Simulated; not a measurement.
# TiS2: optical spectrum from first principles, part 2 of 2

Aim: the dielectric function of TiS2, and the optical constants that follow from it.

DFT, PBE, plane-wave PAW, default files, scalar-relativistic, independent-particle optical response without local fields.

So far. Step 2 (Ground state and bands): There are states at the Fermi level within the smearing, so the occupations stay smeared and the carriers get a Drude term. The cell is left with a pressure of 0.6 GPa and forces up to 0.14 eV/Å, as it stands unrelaxed at this level.

### 3. Spectrum (continued)

Values under 1 per cm are given as 1. Table of absorption coefficient by photon energy:

| photon energy (eV) | E ∥ x or y (1/cm) | E ∥ z (1/cm) |
| --- | --- | --- |
| 1.00 | 1.4e5 | 67074 |
| 2.00 | 7.1e5 | 2.3e5 |
| 3.00 | 4.4e5 | 1.4e5 |
| 4.00 | 8.4e5 | 6.1e5 |
| 5.00 | 1.2e6 | 1.1e6 |
| 6.00 | 1.2e6 | 9.1e5 |
| 7.00 | 7.0e5 | 8.8e5 |
| 8.00 | 5.4e5 | 7.2e5 |
| 9.00 | 8.6e5 | 1.1e6 |
| 10.00 | 1.5e6 | 1.8e6 |
| 11.00 | 1.7e6 | 1.8e6 |
| 12.00 | 1.8e6 | 1.9e6 |
| 13.00 | 1.9e6 | 2.1e6 |
| 14.00 | 1.9e6 | 2.1e6 |

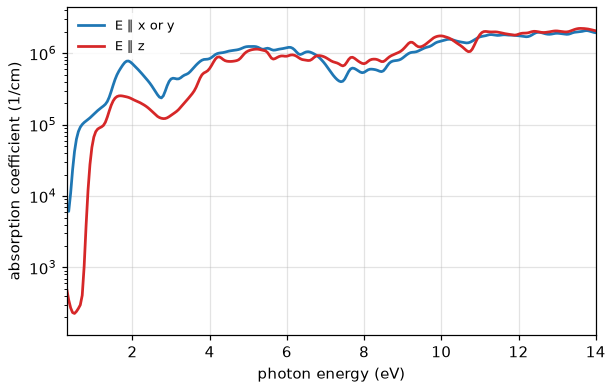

Absorption coefficient against photon energy.

The reflectivity at normal incidence has structure finer than the step of the table below, so its rows give means over 0.5 eV, whole bins alone (the curve runs from 0.3 to 14 eV). Peaks (eV: height): E ∥ x or y 1.90: 63.6, 5.20: 49.6, 6.15: 50.8; E ∥ z 1.50: 37.3, 4.20: 40.9, 5.20: 41.6, 7.65: 20.5, 9.20: 29.4, 10.05: 35.3, 11.45: 37.6.

Table of reflectivity at normal incidence by photon energy; means over each step:

| photon energy (eV) | E ∥ x or y (%) | E ∥ z (%) |
| --- | --- | --- |
| 1.0 | 45.3 | 34.7 |
| 1.5 | 53.0 | 35.6 |
| 2.0 | 58.5 | 26.4 |
| 2.5 | 28.9 | 20.6 |
| 3.0 | 30.5 | 24.3 |
| 3.5 | 35.9 | 30.8 |
| 4.0 | 41.3 | 37.8 |
| 4.5 | 44.0 | 35.0 |
| 5.0 | 47.8 | 39.5 |
| 5.5 | 45.3 | 35.5 |
| 6.0 | 46.6 | 29.3 |
| 6.5 | 41.1 | 23.7 |
| 7.0 | 28.5 | 22.4 |
| 7.5 | 9.06 | 17.6 |
| 8.0 | 10.7 | 17.0 |
| 8.5 | 12.9 | 18.2 |
| 9.0 | 18.1 | 24.9 |
| 9.5 | 22.2 | 26.4 |
| 10.0 | 27.9 | 33.9 |
| 10.5 | 26.7 | 23.7 |
| 11.0 | 29.6 | 29.7 |
| 11.5 | 33.8 | 36.7 |
| 12.0 | 33.0 | 34.0 |
| 12.5 | 35.4 | 37.6 |
| 13.0 | 36.9 | 39.6 |
| 13.5 | 39.3 | 44.4 |

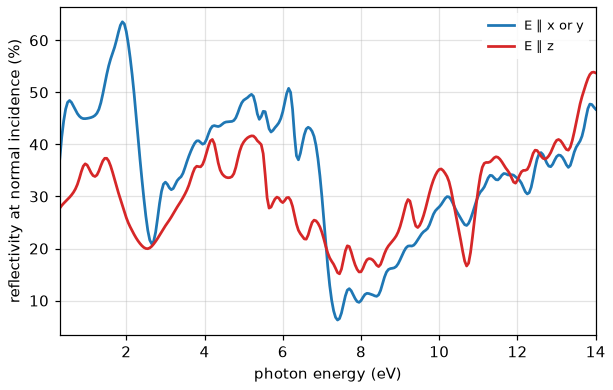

Reflectivity at normal incidence against photon energy.

The loss function −Im 1/ε at q → 0 has structure finer than the step of the table below, so its rows give means over 1 eV, whole bins alone (the curve runs from 0.3 to 14 eV). Peaks (eV: height): E ∥ x or y 2.5: 0.186, 7.2: 0.888, 13.2: 0.342; E ∥ z 2.0: 0.101, 6.3: 0.260, 7.2: 0.306, 7.8: 0.270, 9.3: 0.212, 10.6: 0.344, 13.2: 0.293.

Table of loss function −Im 1/ε at q → 0 by energy loss; means over each step:

```csv
energy loss (eV),E ∥ x or y,E ∥ z
1,0.0211,0.0181
2,0.0770,0.0865
3,0.0922,0.0421
4,0.0790,0.0619
5,0.113,0.109
6,0.196,0.216
7,0.529,0.264
8,0.309,0.228
9,0.197,0.174
10,0.212,0.217
11,0.240,0.220
12,0.284,0.253
13,0.312,0.273
```

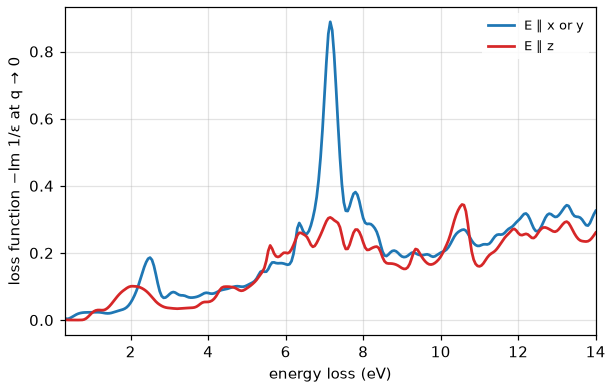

Loss function −Im 1/ε at q → 0 against energy loss.

Optical constants at common wavelengths, from n + ik = √ε:

```csv
wavelength (nm),n xy,k xy,R (%) xy,1/α xy,n z,k z,R (%) z,1/α z
800,5.31,2.736,55.1,23 nm,3.36,1.501,36.8,42 nm
633,2.37,3.769,62.9,13 nm,2.52,1.180,26.9,43 nm
450,2.54,0.856,23.4,42 nm,2.64,0.441,21.4,81 nm
365,2.97,1.475,33.8,20 nm,3.20,0.631,29.1,46 nm
308,2.76,2.108,40.6,12 nm,3.39,1.584,37.7,15 nm
248,1.76,2.461,48.5,8.0 nm,2.43,2.135,40.4,9.2 nm
193,0.98,1.539,37.6,10.0 nm,1.50,1.249,23.2,12 nm
```

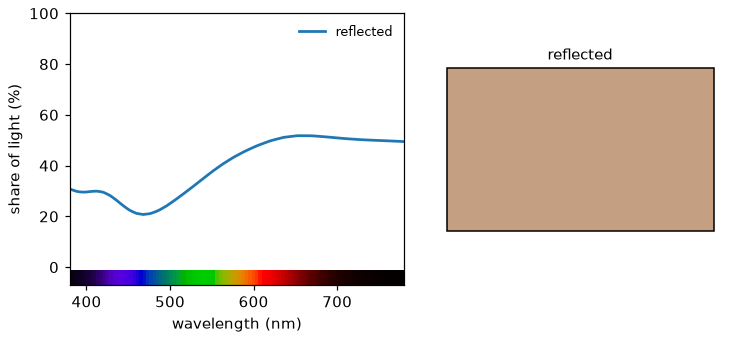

Light reflected across the visible range, with the colour that it makes of daylight (sRGB).

In reflection the computed colour is orange: x = 0.379, y = 0.369, luminous reflectivity 38 %.

### 4. Results

```yaml
gap_on_the_path: 0 eV
main_peak_of_the_optical_conductivity_above_1_ev_first_axis: 1.75 eV
drude_plasma_energy_first_axis: 0.915 eV
centre_of_weight_of_the_strongest_loss_peak_in_the_window_first_axis: 7.15 eV
```

In words: At this level (PBE, independent particles) TiS2 is a semimetal or has a tiny gap, with few carriers whose number hangs on mesh and smearing, and a Drude plasma energy of 0.9 eV along x, 0.9 eV along y and 0.2 eV along z; it reflects 46 % at 550 nm for E ∥ x. Along x the bare Drude plasma energy is 0.9 eV; Re ε first rises through zero at 0.19 eV, far lower, because interband transitions screen the carriers. Im ε is 8.2 there, so the loss peak at that energy is weak. The strongest loss structure up to 14 eV has its centre of weight at 7.2 eV; a free-electron gas of the 51.2 electrons in the f-sum would put its plasmon at 19.6 eV. In reflection the computed colour is orange: x = 0.379, y = 0.369, luminous reflectivity 38 %. In the base run ε includes the program's bounded estimate of what the bands above those summed add. The carriers' damping of 0.05 eV is typed, not computed; at 0.8 eV the carriers give 1 % of Im ε along the first axis; the rest comes from the sum over bands, which at low energy also holds close bands and the noise of the mesh. The run has no spin polarisation; magnetic order or correlation, untested here, could change the spectrum. Bands touch or overlap by little at this level, so the carriers are few and their weight hangs on smearing, mesh and functional. The Fermi-Dirac width of 0.05 eV acts as an electron temperature of 580 K in the carriers' term.

Run times and hardware (PBE, TiS2, 9 atoms, k-mesh 8×8×2, cutoff 420 eV), all on 4 threads of Intel Xeon Platinum 8488C (Sapphire Rapids), shared host:

| run | dense mesh | wall time |
| --- | --- | --- |
| SCF and bands | – | 23 s |
| SCF and optical response | 9×9×2 | 9 min |

[Logs are printed without paths, hosts, clocks, repeated set-up lines and the standing remarks that a program may print on its own settings, such as how far it seeks lower states.]

[Hosts, paths, dates, database ids (printed as entryN), source tags and the programs' standing remarks are cut or masked in the printed files.]
